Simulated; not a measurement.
# CH7Si2 radical: a spread of methods and bases

How do the results and run time of CH7Si2 radical respond when the settings are drawn wide?

Computed with an electronic-structure code, Gaussian basis. Level: the settings change from run to run.

## (1) The molecule

An earlier PBE0-D4 in a triple-zeta def2 set relaxation fixed the geometry.

SMILES `C[SiH2][SiH2]`, 10 atoms, charge 0, spin multiplicity 2.

Atoms are counted from 1 here; the program's logs count them from 0.

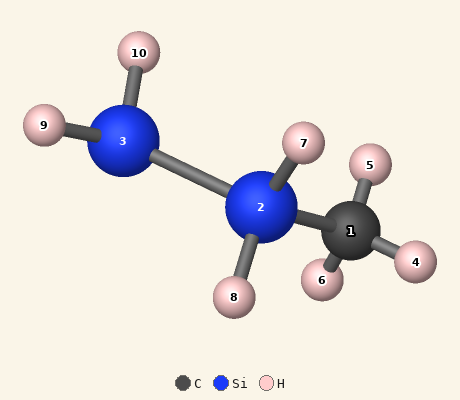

The geometry (carbon dark grey, silicon blue, hydrogen pink); atoms are numbered from 1 in the order of the file.

## (2) B97/6-31++G**

Options: finite nuclei, the search for lower states set to off.

File in.yaml:

```yaml
crystal:
  periodic: [false, false, false]
  atoms:
    - {symbol: C, position_ang: [-1.005754, 0.751027, -0.947945]}
    - {symbol: Si, position_ang: [-0.240657, -0.705881, -0.049442]}
    - {symbol: Si, position_ang: [1.346392, 0.024774, 1.489637]}
    - {symbol: H, position_ang: [-1.751541, 0.407055, -1.668130]}
    - {symbol: H, position_ang: [-0.243548, 1.314562, -1.490405]}
    - {symbol: H, position_ang: [-1.493996, 1.428178, -0.244299]}
    - {symbol: H, position_ang: [0.372101, -1.644544, -1.035132]}
    - {symbol: H, position_ang: [-1.279071, -1.465856, 0.700898]}
    - {symbol: H, position_ang: [1.955937, -1.040339, 2.333131]}
    - {symbol: H, position_ang: [2.423236, 0.879825, 0.914586]}
basis:
  gaussian: {orbitals: "6-31++G**", nuclear_model: gaussian}
magnetization: {spin_polarized: true, initial_magnetization: 1}
hamiltonian: {xc: {name: B97}}
scf: {lower_state_search: off}
```

Command:

```console
$ dft run in.yaml --threads 4 --pin off --events-out ev --progress --plain --max-ram 10444MiB
```

The program printed:

```text
Functional definition: B97
  name "B97"
  cite "Becke, J. Chem. Phys. 107, 8554 (1997) doi:10.1063/1.475007"
  parameter cx = 0.1943
  parameter cx0 = 0.8094
  parameter cx1 = 0.5073
  parameter cx2 = 0.7481
  parameter css0 = 0.1737
  parameter css1 = 2.3487
  parameter css2 = -2.4868
  parameter cos0 = 0.9454
  parameter cos1 = 0.7471
  parameter cos2 = -4.5961
  exchange = spin_sum(e_x_unif_s*poly(b97_u_x, cx0, cx1, cx2)) + cx*exact_x
  correlation = spin_sum(e_c_pw_same_spin*poly(b97_u_same, css0, css1, css2))
      + integral(e_c_pw_opposite_spin*poly(b97_u_opposite, cos0, cos1, cos2))
these checks for a lower state are left out or cut short: stability, starts, cluster_reference, orbital_swaps, neighbouring_geometries, increment
1108 factors; their error is unknown
mean field evaluation 1: about -16895.3653 eV, gradient 3.7e1 eV
mean field evaluation 2: about -16891.5106 eV, gradient 4.3e1 eV
mean field evaluation 4: about -16901.9914 eV, gradient 8.3e-1 eV
mean field evaluation 8: about -16902.0512 eV, gradient 1.2e-1 eV
mean field evaluation 16: about -16902.0513 eV, gradient 6.7e-5 eV
mean field -16902.05126605 eV, -621.1389274056 hartree, gradient 4.3e-6 eV, S^2 0.752554; 0 other end points of the search recorded, 0 dependent functions left out
reference -16902.05133063 eV, -621.1389297788 hartree; 21, 20 occupied and 86, 87 virtual orbitals, 1108 factors
Total energy: -16902.05133063 eV, -621.1389297788 hartree
Checks for a lower state left out: stability, starts, cluster_reference, orbital_swaps, neighbouring_geometries, increment
```

Wall time 2.5 s (4 threads of Arm Neoverse V1, shared host); peak memory 0.25 GiB.

⟨S²⟩ 0.753.

## (3) wB97/def2-mTZVP

Options: atoms shaken by 0.03 Å.

File in.yaml:

```yaml
crystal:
  periodic: [false, false, false]
  atoms:
    - {symbol: C, position_ang: [-1.047323, 0.736917, -1.001325]}
    - {symbol: Si, position_ang: [-0.251076, -0.743022, -0.118112]}
    - {symbol: Si, position_ang: [1.333296, 0.061580, 1.465836]}
    - {symbol: H, position_ang: [-1.694706, 0.374009, -1.665262]}
    - {symbol: H, position_ang: [-0.266345, 1.364966, -1.508982]}
    - {symbol: H, position_ang: [-1.532396, 1.415369, -0.222701]}
    - {symbol: H, position_ang: [0.360700, -1.714290, -1.001226]}
    - {symbol: H, position_ang: [-1.272072, -1.481652, 0.704122]}
    - {symbol: H, position_ang: [1.982524, -1.035714, 2.300485]}
    - {symbol: H, position_ang: [2.452078, 0.863092, 0.918829]}
basis:
  gaussian: {orbitals: def2-mTZVP}
magnetization: {spin_polarized: true, initial_magnetization: 1}
hamiltonian: {xc: {name: wB97}}
output: {forces: true}
```

Launched as before.

The program printed (excerpt; [...] marks lines left out):

```text
Functional definition: wB97
  name "wB97"
  cite "Chai & Head-Gordon, J. Chem. Phys. 128, 084106 (2008) doi:10.1063/1.2834918"
  cite "Becke, J. Chem. Phys. 107, 8554 (1997) doi:10.1063/1.475007"
[...]
  # The coefficients of nought are those of the uniform gas.
[...]
      + integral(e_c_pw_opposite_spin*poly(b97_u_opposite, 1, cos1, cos2, cos3, cos4))
920 factors; their error is unknown
355 factors; integrals over basis functions are off by at most 6.0e-6 eV
[...]
mean field -16904.26479617 eV, -621.2202731369 hartree, gradient 3.2e-5 eV, S^2 0.752786; 0 other end points of the search recorded, 0 dependent functions left out
[...]
reference -16904.26478584 eV, -621.2202727574 hartree; 21, 20 occupied and 63, 64 virtual orbitals, 920 factors
Total energy: -16904.26478584 eV, -621.2202727574 hartree
Atom 0 at    -1.047323     0.736917    -1.001325 Å, force     3.372009     2.242298     3.619596 eV/Å
Atom 1 at    -0.251076    -0.743022    -0.118112 Å, force    -0.125568     0.875408     1.338372 eV/Å
Atom 2 at     1.333296     0.061580     1.465836 Å, force     0.023595    -0.806685     0.021059 eV/Å
Atom 3 at    -1.694706     0.374009    -1.665262 Å, force    -3.027334    -1.076461    -2.913448 eV/Å
Atom 4 at    -0.266345     1.364966    -1.508982 Å, force    -0.719436    -0.614754     0.306713 eV/Å
Atom 5 at    -1.532396     1.415369    -0.222701 Å, force     0.378157    -0.965745    -1.123586 eV/Å
Atom 6 at     0.360700    -1.714290    -1.001226 Å, force     0.277031    -0.382913    -0.585608 eV/Å
Atom 7 at    -1.272072    -1.481652     0.704122 Å, force     0.158237     0.163735    -0.263386 eV/Å
Atom 8 at     1.982524    -1.035714     2.300485 Å, force    -0.350299     0.420992    -0.285284 eV/Å
Atom 9 at     2.452078     0.863092     0.918829 Å, force     0.013608     0.144127    -0.114427 eV/Å
Dipole moment:    -0.147871     0.086018    -0.185569 e Å
```

It took 3.7 s on 4 threads of Arm Neoverse V1, shared host; peak memory 0.26 GiB.

Largest force 5.431 eV/Å, dipole 1.21 D, ⟨S²⟩ 0.753.

## (4) B97/def2-TZVP

Options: multiplicity 4, atoms shaken by 0.03 Å, the search for lower states set to off.

File in.yaml:

```yaml
crystal:
  periodic: [false, false, false]
  atoms:
    - {symbol: C, position_ang: [-1.010772, 0.768230, -0.954327]}
    - {symbol: Si, position_ang: [-0.228361, -0.684018, -0.045364]}
    - {symbol: Si, position_ang: [1.298443, 0.117396, 1.478388]}
    - {symbol: H, position_ang: [-1.751839, 0.421162, -1.686308]}
    - {symbol: H, position_ang: [-0.251309, 1.363959, -1.480729]}
    - {symbol: H, position_ang: [-1.475264, 1.379389, -0.230307]}
    - {symbol: H, position_ang: [0.392485, -1.634129, -1.068649]}
    - {symbol: H, position_ang: [-1.282362, -1.458384, 0.667533]}
    - {symbol: H, position_ang: [1.944022, -1.032830, 2.362756]}
    - {symbol: H, position_ang: [2.415055, 0.829182, 0.954468]}
basis:
  gaussian: {orbitals: def2-TZVP}
magnetization: {spin_polarized: true, initial_magnetization: 3}
hamiltonian: {xc: {name: B97}}
scf: {lower_state_search: off}
output: {forces: true}
```

Same command.

The program printed (excerpt; [...] marks lines left out):

```text
Functional definition: B97
  name "B97"
  cite "Becke, J. Chem. Phys. 107, 8554 (1997) doi:10.1063/1.475007"
[...]
      + integral(e_c_pw_opposite_spin*poly(b97_u_opposite, cos0, cos1, cos2))
[...]
1010 factors; their error is unknown
[...]
mean field -16897.36691347 eV, -620.9667806233 hartree, gradient 7.1e-6 eV, S^2 3.755576; 0 other end points of the search recorded, 0 dependent functions left out
[...]
reference -16897.36695514 eV, -620.9667821545 hartree; 22, 19 occupied and 125, 128 virtual orbitals, 1010 factors
Total energy: -16897.36695514 eV, -620.9667821545 hartree
Atom 0 at    -1.010772     0.768230    -0.954327 Å, force     0.872404     0.095846    -0.682578 eV/Å
Atom 1 at    -0.228361    -0.684018    -0.045364 Å, force    -0.288984    -1.467792    -1.493372 eV/Å
Atom 2 at     1.298443     0.117396     1.478388 Å, force    -0.440264     0.058119     1.038238 eV/Å
Atom 3 at    -1.751839     0.421162    -1.686308 Å, force    -0.202232    -0.411594    -0.043141 eV/Å
Atom 4 at    -0.251309     1.363959    -1.480729 Å, force    -0.141680    -0.180223     0.141374 eV/Å
Atom 5 at    -1.475264     1.379389    -0.230307 Å, force    -0.723673     0.934990     0.814188 eV/Å
Atom 6 at     0.392485    -1.634129    -1.068649 Å, force     0.060873     0.406921     0.531549 eV/Å
Atom 7 at    -1.282362    -1.458384     0.667533 Å, force    -0.418293     0.077332     0.144406 eV/Å
Atom 8 at     1.944022    -1.032830     2.362756 Å, force     0.018410    -0.303007     0.001557 eV/Å
Atom 9 at     2.415055     0.829182     0.954468 Å, force     1.263440     0.789410    -0.452221 eV/Å
Dipole moment:    -0.093882     0.114995    -0.111011 e Å
Checks for a lower state left out: stability, starts, cluster_reference, orbital_swaps, neighbouring_geometries, increment
```

It took 4.3 s on 4 threads of Arm Neoverse V1, shared host; peak memory 0.35 GiB.

Largest force 2.114 eV/Å, dipole 0.89 D, ⟨S²⟩ 3.756.

## (5) BHLYP/6-31++G**

Options: multiplicity 4, atoms shaken by 0.15 Å, a point charge of 0.50 e beside it.

File in.yaml:

```yaml
crystal:
  periodic: [false, false, false]
  atoms:
    - {symbol: C, position_ang: [-1.075424, 0.528549, -0.955023]}
    - {symbol: Si, position_ang: [-0.230752, -0.465827, -0.092419]}
    - {symbol: Si, position_ang: [1.462190, -0.093482, 1.707534]}
    - {symbol: H, position_ang: [-1.750893, 0.280600, -1.485787]}
    - {symbol: H, position_ang: [0.039357, 1.138994, -1.660779]}
    - {symbol: H, position_ang: [-1.684568, 1.543238, -0.266001]}
    - {symbol: H, position_ang: [0.243561, -1.619639, -1.060902]}
    - {symbol: H, position_ang: [-1.198951, -1.676151, 0.511276]}
    - {symbol: H, position_ang: [1.883189, -1.302640, 2.210835]}
    - {symbol: H, position_ang: [2.320471, 0.835263, 1.051830]}
basis:
  gaussian: {orbitals: "6-31++G**", point_charges: [{charge: 0.50, position_ang: [4.906, -0.041, 0.745]}]}
magnetization: {spin_polarized: true, initial_magnetization: 3}
hamiltonian: {xc: {name: BHLYP}}
```

Launched as before.

The program printed:

```text
Functional definition: BHLYP
  name "BHLYP"
  cite "Becke, J. Chem. Phys. 98, 1372 (1993) doi:10.1063/1.464304"
  cite "Becke, Phys. Rev. A 38, 3098 (1988) doi:10.1103/PhysRevA.38.3098"
  cite "Lee, Yang & Parr, Phys. Rev. B 37, 785 (1988) doi:10.1103/PhysRevB.37.785"
  parameter a = 0.5
  exchange = (1 - a)*b88_x + a*exact_x
  correlation = lyp_c
1152 factors; their error is unknown
mean field evaluation 1: about -16883.5246 eV, gradient 4.0e1 eV
mean field evaluation 2: about -16870.1289 eV, gradient 5.4e1 eV
mean field evaluation 4: about -16892.0965 eV, gradient 2.7e0 eV
mean field evaluation 8: about -16892.1992 eV, gradient 2.7e-1 eV
mean field evaluation 16: about -16892.4395 eV, gradient 2.9e-2 eV
mean field evaluation 32: about -16892.4397 eV, gradient 2.7e-5 eV
mean field -16892.43972147 eV, -620.7857096570 hartree, gradient 2.7e-5 eV, S^2 3.778425; 6 other end points of the search recorded, 0 dependent functions left out
reference -16892.43994812 eV, -620.7857179864 hartree; 22, 19 occupied and 85, 88 virtual orbitals, 1152 factors
Total energy: -16892.43994812 eV, -620.7857179864 hartree
```

It took 5.5 s on 4 threads of Arm Neoverse V1, shared host; peak memory 0.39 GiB.

⟨S²⟩ 3.778.

## (6) r2SCANh/def2-SVP

Set apart from the defaults: restricted open-shell orbitals, high accuracy, the search for lower states set to off.

File in.yaml:

```yaml
crystal:
  periodic: [false, false, false]
  atoms:
    - {symbol: C, position_ang: [-1.005754, 0.751027, -0.947945]}
    - {symbol: Si, position_ang: [-0.240657, -0.705881, -0.049442]}
    - {symbol: Si, position_ang: [1.346392, 0.024774, 1.489637]}
    - {symbol: H, position_ang: [-1.751541, 0.407055, -1.668130]}
    - {symbol: H, position_ang: [-0.243548, 1.314562, -1.490405]}
    - {symbol: H, position_ang: [-1.493996, 1.428178, -0.244299]}
    - {symbol: H, position_ang: [0.372101, -1.644544, -1.035132]}
    - {symbol: H, position_ang: [-1.279071, -1.465856, 0.700898]}
    - {symbol: H, position_ang: [1.955937, -1.040339, 2.333131]}
    - {symbol: H, position_ang: [2.423236, 0.879825, 0.914586]}
basis:
  gaussian: {orbitals: def2-SVP}
magnetization: {spin_polarized: false, initial_magnetization: 1}
hamiltonian: {xc: {name: r2SCANh}}
accuracy: high
scf: {lower_state_search: off}
output: {forces: true}
```

The command is unchanged.

The program printed (excerpt; [...] marks lines left out):

```text
Functional definition: r2SCANh
  name "r2SCANh"
  cite "Bursch, Neugebauer, Ehlert & Grimme, J. Chem. Phys. 156, 134105 (2022) doi:10.1063/5.0086040"
  cite "Furness, Kaplan, Ning, Perdew & Sun, J. Phys. Chem. Lett. 11, 8208 (2020) doi:10.1021/acs.jpclett.0c02405"
  cite "Furness, Kaplan, Ning, Perdew & Sun, J. Phys. Chem. Lett. 11, 9248 (2020) doi:10.1021/acs.jpclett.0c03077"
  parent r2scan
[...]
1906 factors; integrals over basis functions are off by at most 3.5e-9 eV
[...]
mean field -16897.06575952 eV, -620.9557134197 hartree, gradient 4.7e-8 eV, S^2 0.750000; 0 other end points of the search recorded, 0 dependent functions left out
[...]
reference -16897.06576160 eV, -620.9557134964 hartree; 21, 20 occupied and 64, 65 virtual orbitals, 1906 factors
Total energy: -16897.06576160 eV, -620.9557134964 hartree
[...]
Atom 1 at    -0.240657    -0.705881    -0.049442 Å, force     0.029503    -0.027888     0.035872 eV/Å
Atom 2 at     1.346392     0.024774     1.489637 Å, force    -0.024180     0.025407     0.029567 eV/Å
Atom 3 at    -1.751541     0.407055    -1.668130 Å, force    -0.168751    -0.066610    -0.163005 eV/Å
Atom 4 at    -0.243548     1.314562    -1.490405 Å, force     0.160833     0.132427    -0.127257 eV/Å
Atom 5 at    -1.493996     1.428178    -0.244299 Å, force    -0.115266     0.157985     0.147562 eV/Å
Atom 6 at     0.372101    -1.644544    -1.035132 Å, force     0.041740    -0.061281    -0.058555 eV/Å
Atom 7 at    -1.279071    -1.465856     0.700898 Å, force    -0.065499    -0.051728     0.045604 eV/Å
Atom 8 at     1.955937    -1.040339     2.333131 Å, force     0.024475    -0.061479     0.054184 eV/Å
Atom 9 at     2.423236     0.879825     0.914586 Å, force     0.055121     0.056621    -0.036386 eV/Å
Dipole moment:    -0.112773     0.106578    -0.127273 e Å
Checks for a lower state left out: stability, starts, cluster_reference, orbital_swaps, neighbouring_geometries, increment
```

Run time: 6 s. Hardware: 4 threads of Arm Neoverse V1, shared host; peak memory 0.26 GiB.

Largest force 0.245 eV/Å, dipole 0.96 D.

## (7) revPBE/6-31++G**

This run has charge -1, multiplicity 1, coordinates scaled by 0.96, high accuracy.

File in.yaml:

```yaml
crystal:
  periodic: [false, false, false]
  atoms:
    - {symbol: C, position_ang: [-0.965524, 0.720986, -0.910027]}
    - {symbol: Si, position_ang: [-0.231030, -0.677646, -0.047464]}
    - {symbol: Si, position_ang: [1.292536, 0.023783, 1.430052]}
    - {symbol: H, position_ang: [-1.681480, 0.390772, -1.601405]}
    - {symbol: H, position_ang: [-0.233806, 1.261980, -1.430788]}
    - {symbol: H, position_ang: [-1.434236, 1.371051, -0.234527]}
    - {symbol: H, position_ang: [0.357217, -1.578763, -0.993727]}
    - {symbol: H, position_ang: [-1.227908, -1.407222, 0.672862]}
    - {symbol: H, position_ang: [1.877700, -0.998726, 2.239805]}
    - {symbol: H, position_ang: [2.326306, 0.844632, 0.878003]}
basis:
  gaussian: {orbitals: "6-31++G**"}
total_charge: -1
hamiltonian: {xc: {name: revPBE}}
accuracy: high
output: {forces: true}
```

The command is unchanged.

The program printed (excerpt; [...] marks lines left out):

```text
Functional definition: revPBE
  name "revPBE"
  cite "Zhang & Yang, Phys. Rev. Lett. 80, 890 (1998) doi:10.1103/PhysRevLett.80.890"
  cite "Perdew, Burke & Ernzerhof, Phys. Rev. Lett. 77, 3865 (1996) doi:10.1103/PhysRevLett.77.3865"
[...]
2294 factors; integrals over basis functions are off by at most 3.4e-9 eV
[...]
mean field -16901.23540473 eV, -621.1089450550 hartree, gradient 2.0e-8 eV, S^2 0.000000; 0 other end points of the search recorded, 0 dependent functions left out
[...]
reference -16901.23540978 eV, -621.1089452408 hartree; 21, 21 occupied and 86, 86 virtual orbitals, 2294 factors
Total energy: -16901.23540978 eV, -621.1089452408 hartree
Atom 0 at    -0.965524     0.720986    -0.910027 Å, force    -0.325111     0.025528    -0.312928 eV/Å
Atom 1 at    -0.231030    -0.677646    -0.047464 Å, force     1.796087    -0.399791     1.206807 eV/Å
Atom 2 at     1.292536     0.023783     1.430052 Å, force    -1.689045     1.468085     1.464074 eV/Å
Atom 3 at    -1.681480     0.390772    -1.601405 Å, force    -1.493700    -0.568277    -1.491106 eV/Å
Atom 4 at    -0.233806     1.261980    -1.430788 Å, force     1.450496     1.086570    -1.016059 eV/Å
Atom 5 at    -1.434236     1.371051    -0.234527 Å, force    -0.858145     1.276708     1.376303 eV/Å
Atom 6 at     0.357217    -1.578763    -0.993727 Å, force     0.139317    -1.208600    -1.626596 eV/Å
Atom 7 at    -1.227908    -1.407222     0.672862 Å, force    -1.245435    -0.942370     0.649335 eV/Å
Atom 8 at     1.877700    -0.998726     2.239805 Å, force     0.825178    -1.393795     0.696844 eV/Å
Atom 9 at     2.326306     0.844632     0.878003 Å, force     1.400357     0.655942    -0.946674 eV/Å
Dipole moment:    -0.592229    -0.107692    -0.902369 e Å
```

Run time: 3.9 s. Hardware: 4 threads of Arm Neoverse V1, shared host; peak memory 0.3 GiB.

Largest force 2.674 eV/Å.

## (8) BLYP/aug-cc-pVDZ

Set apart from the defaults: restricted open-shell orbitals, coordinates scaled by 1.05.

File in.yaml:

```yaml
crystal:
  periodic: [false, false, false]
  atoms:
    - {symbol: C, position_ang: [-1.056042, 0.788579, -0.995342]}
    - {symbol: Si, position_ang: [-0.252689, -0.741175, -0.051914]}
    - {symbol: Si, position_ang: [1.413712, 0.026013, 1.564119]}
    - {symbol: H, position_ang: [-1.839119, 0.427407, -1.751536]}
    - {symbol: H, position_ang: [-0.255725, 1.380290, -1.564925]}
    - {symbol: H, position_ang: [-1.568696, 1.499587, -0.256514]}
    - {symbol: H, position_ang: [0.390706, -1.726772, -1.086889]}
    - {symbol: H, position_ang: [-1.343024, -1.539149, 0.735943]}
    - {symbol: H, position_ang: [2.053734, -1.092356, 2.449787]}
    - {symbol: H, position_ang: [2.544398, 0.923816, 0.960315]}
basis:
  gaussian: {orbitals: aug-cc-pVDZ}
magnetization: {spin_polarized: false, initial_magnetization: 1}
hamiltonian: {xc: {name: BLYP}}
output: {forces: true}
```

The command is unchanged.

The program printed (excerpt; [...] marks lines left out):

```text
Functional definition: BLYP
  name "BLYP"
  cite "Becke, Phys. Rev. A 38, 3098 (1988) doi:10.1103/PhysRevA.38.3098"
  cite "Lee, Yang & Parr, Phys. Rev. B 37, 785 (1988) doi:10.1103/PhysRevB.37.785"
[...]
1350 factors; their error is unknown
[...]
mean field -16903.54881002 eV, -621.1939611312 hartree, gradient 4.9e-5 eV, S^2 0.750000; 0 other end points of the search recorded, 0 dependent functions left out
[...]
reference -16903.54932986 eV, -621.1939802353 hartree; 21, 20 occupied and 119, 120 virtual orbitals, 1350 factors
Total energy: -16903.54932986 eV, -621.1939802353 hartree
Atom 0 at    -1.056042     0.788579    -0.995342 Å, force    -0.165536     0.301090    -0.190089 eV/Å
Atom 1 at    -0.252689    -0.741175    -0.051914 Å, force    -0.108888    -0.168225    -0.123748 eV/Å
Atom 2 at     1.413712     0.026013     1.564119 Å, force     0.367540    -0.176199    -0.132494 eV/Å
Atom 3 at    -1.839119     0.427407    -1.751536 Å, force     0.796057     0.374600     0.771565 eV/Å
Atom 4 at    -0.255725     1.380290    -1.564925 Å, force    -0.823125    -0.602322     0.577683 eV/Å
Atom 5 at    -1.568696     1.499587    -0.256514 Å, force     0.519135    -0.723279    -0.762647 eV/Å
Atom 6 at     0.390706    -1.726772    -1.086889 Å, force    -0.356326     0.523384     0.527174 eV/Å
Atom 7 at    -1.343024    -1.539149     0.735943 Å, force     0.585694     0.448707    -0.435550 eV/Å
Atom 8 at     2.053734    -1.092356     2.449787 Å, force    -0.283919     0.524891    -0.497119 eV/Å
Atom 9 at     2.544398     0.923816     0.960315 Å, force    -0.530631    -0.502648     0.265224 eV/Å
Dipole moment:    -0.122202     0.097532    -0.116091 e Å
```

Wall time 3 s (4 threads of Arm Neoverse V1, shared host); peak memory 0.3 GiB.

Largest force 1.172 eV/Å, dipole 0.94 D.

(Part 1 of 2 ends here.)
